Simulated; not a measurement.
# Relaxation around Ir on the W site in Na₂WO₄

Ir on the W site in Na₂WO₄, a crystal with space group Fd3̄m: charge state −2, in a supercell of 56 atoms whose total spin moment was set to 1 μB. The atoms were relaxed with PBEsol.

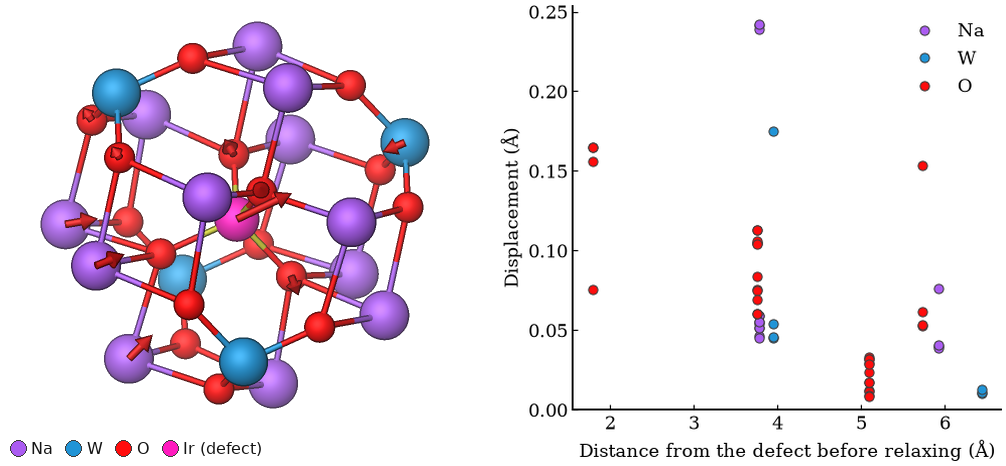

Left: the surroundings of the defect before relaxing, with arrows 3 times as long as the displacements. Right: how far each other atom moves.

The nearest neighbours of the Ir atom are four O. Their distance from it grows from 1.79 to 1.93 Å on average. They don't all do so alike: afterwards they lie between 1.85 and 2.15 Å away. Ir itself leaves the site's centre by 0.43 Å. The largest displacement of another atom is 0.24 Å; beyond 4.6 Å, half the shortest distance between a defect and its periodic image, no atom moves by more than 0.16 Å.

Measured cost: 4.7 min on 4 threads of Arm Neoverse V1, shared host (relaxation of atoms, PBEsol, spin-polarised, Na16IrW7O32, 56 atoms, charge -2, k-mesh 1×1×1, cutoff 420 eV).
